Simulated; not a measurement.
# Dielectric function of BaF₂

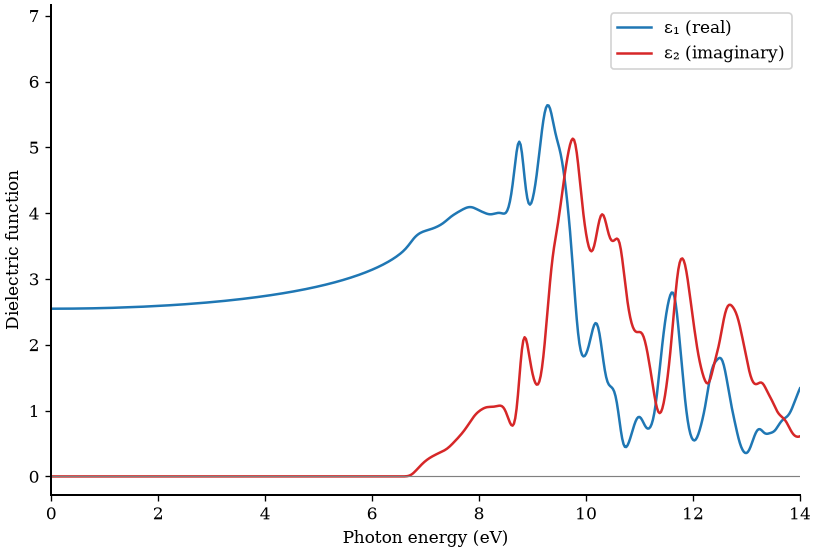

Frankdicksonite (BaF₂), space group Fm3̄m (No. 225), with a = 6.200 Å. The response was computed with PBEsol and spin–orbit coupling, for independent particles, on a mesh of 10 × 10 × 10 k-points with the bands interpolated in between, with Gaussian lines of 0.17 eV full width.

With the ions held still, the dielectric constant at zero frequency is 2.55; its root, 1.60, is the refractive index between the lattice vibrations and the gap. ε₂ is largest at 9.8 eV, where it reaches 5.13, with further clear peaks at 10.3, 11.8 and 12.7 eV. ε₁ stays positive throughout the range shown. The smallest vertical gap is 6.76 eV.

The attraction between electron and hole is left out; with a gap this wide it binds excitons that shape the first part of a measured spectrum. Local fields are left out too. PBEsol as a rule gives too small a gap, so direct absorption probably starts at a higher energy in the real crystal.

The run (SCF, optical response and bands, PBEsol, spin-orbit, BaF2, 3 atoms, k-mesh 6×6×6, cutoff 420 eV, dense mesh 10×10×10) took 37 s on 4 threads of Intel Xeon Platinum 8375C at 2.90GHz (Ice Lake), shared host.
